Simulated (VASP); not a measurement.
# Si2W: energy above the fitted minimum against volume, fitted and tested on a withheld row

System: Si2W, 2 Si and 1 W in the cell, space group I4/mmm. From the study “A VASP study of Si2W (PBE + D3(BJ)): structure first, properties next”.

Method: Birch-Murnaghan fit, PBE with D3(BJ); plane waves and PAW (VASP 6.6.1). Modes at Γ alone can't show that the crystal is stable at other wave vectors. No search among competing phases was made, and a listed structure need not be the one stable at ambient conditions. All values are for a static lattice at zero temperature.

Results; the value marked ? is withheld:

```
volume (Å³/atom)  energy above the fitted minimum (eV/atom)
          12.429                                    0.04096
          12.694                                    0.01760
          12.958                                    0.00429
          13.223                                    0.00000
          13.487                                    0.00380
          13.752                                    0.01484
          14.016                                          ?
```

Fit the rows given and predict the energy above the fitted minimum at volume = 14.016 Å³/atom.

**Law.** Energy against volume follows the Birch–Murnaghan form, which is a polynomial in the Eulerian strain: third order, a cubic in t = (V/13.223)^(−2/3) − 1. In symbols, E = c0 + c1 t + c2 t² + c3 t³, with energy above the fitted minimum in eV/atom.

**Fit.** Least squares on 6 rows gives c0 = 5.2699e-6, c1 = 0.007528, c2 = 22.6849 and c3 = 4.61063.

```
volume (Å³/atom)          t  computed       fit  computed − fit
          12.429   0.042148   0.04096  0.040966       -0.000006
          12.694   0.027593   0.01760  0.017581        0.000019
          12.958   0.013588   0.00429  0.004307       -0.000017
          13.223          0   0.00000  0.000005       -0.000005
          13.487  -0.013093   0.00380  0.003785        0.000015
          13.752  -0.025812   0.01484  0.014846       -0.000006
```

The slope vanishes at t = -1.66e-4, so the minimum lies at V = 13.223 × (1 + t)^(−3/2) = 13.23 Å³/atom. There B = V d²E/dV² = (4/9)(1 + t)² (d²E/dt²) / V = 244 GPa.

**Prediction.** At volume = 14.016 Å³/atom, t = -0.038084, so the law predicts 0.032365 eV/atom. The computed value is 0.03239 eV/atom, 0.000025 above the prediction. The row lies beyond the fitted rows, so this is an extrapolation. The miss is 1.9 times the rms residual of the fit, 0.000013.

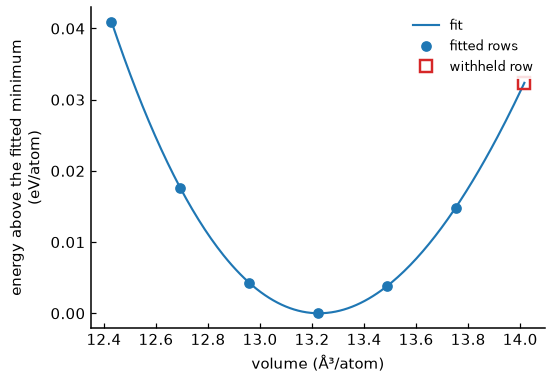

The rows, the fitted law and the withheld row.

Measured cost of this study's runs, whether or not they are used above (VASP, Si2W, 3 atoms, cutoff 400 eV), all on 2 MPI ranks of Intel Xeon Platinum 8488C (Sapphire Rapids), shared host:

| run | level | k-mesh | runs | wall time |
| --- | --- | --- | --- | --- |
| cell relaxation | PBE+D3(BJ) | 10×10×10 | 2 | 35 to 60 s each |
| SCF | PBE+D3(BJ) | 10×10×10 | 7 | 19 to 34 s each |
| SCF and bands | PBE+D3(BJ) | 10×10×10 | 1 | 54 s |
| SCF and DOS | PBE+D3(BJ) | 14×14×14 | 1 | 73 s |
| SCF and bands | PBE+D3(BJ), spin-orbit | 8×8×8 | 1 | 2.8 min |

[Lines on the potential files, build, host, timing and source positions are cut from VASP's logs without a mark.]

[Logs are printed without paths, hosts, clocks, repeated set-up lines and the standing remarks that a program may print on its own settings, such as how far it seeks lower states.]

[Hosts, paths, dates, database ids (printed as entryN), source tags and the programs' standing remarks are cut or masked in the printed files.]

[A measured line is paired with the nearest computed mode of its activity, which favours agreement.]

[In band tables of VASP the shares of atoms and orbitals are scaled to a sum of 1 inside the atoms' spheres.]
